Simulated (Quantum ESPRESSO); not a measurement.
# MgF₂: electron bands

Sellaite (MgF₂) (space group P4₂/mnm, No. 136); a = 4.625 Å and c = 3.052 Å. The bands below were computed with PBE in Quantum ESPRESSO (a plane-wave cutoff of 1034 eV). Dots are the computed points. Zero is the top of the valence band.

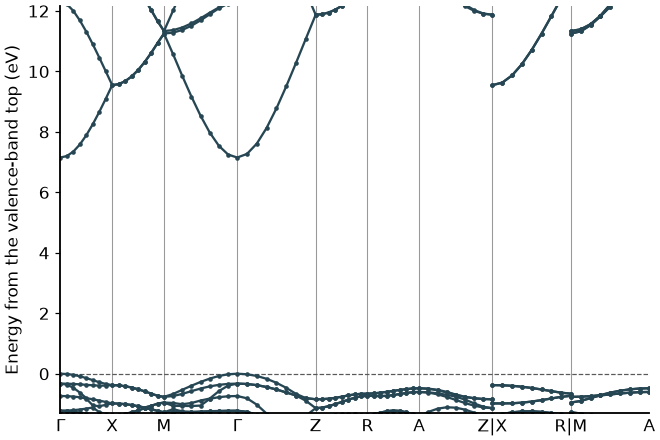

## Exercises

1. Where on the path is the highest filled state?
2. Where is the bottom of the conduction band?
3. Is the gap on this path direct, and how large is it?

## Answers

1. At Γ.
2. At Γ.
3. Direct, 7.15 eV.

Gaps from PBE tend to fall short of measured ones, often by a third or more.

Measured cost of this study's runs, whether or not they are used above (Quantum ESPRESSO's pw.x, PBE, MgF2, 6 atoms, cutoff 76 Ry), all on 4 MPI ranks of Arm Neoverse V1, shared host:

| run | k-mesh | wall time |
| --- | --- | --- |
| SCF | 4×4×6 | 19 s |
| bands at fixed density | – | 12 s |

Each time is that of one step. Some steps read the files of earlier runs, which need not all be listed here.

[This study's Quantum ESPRESSO runs used version 7.5.]
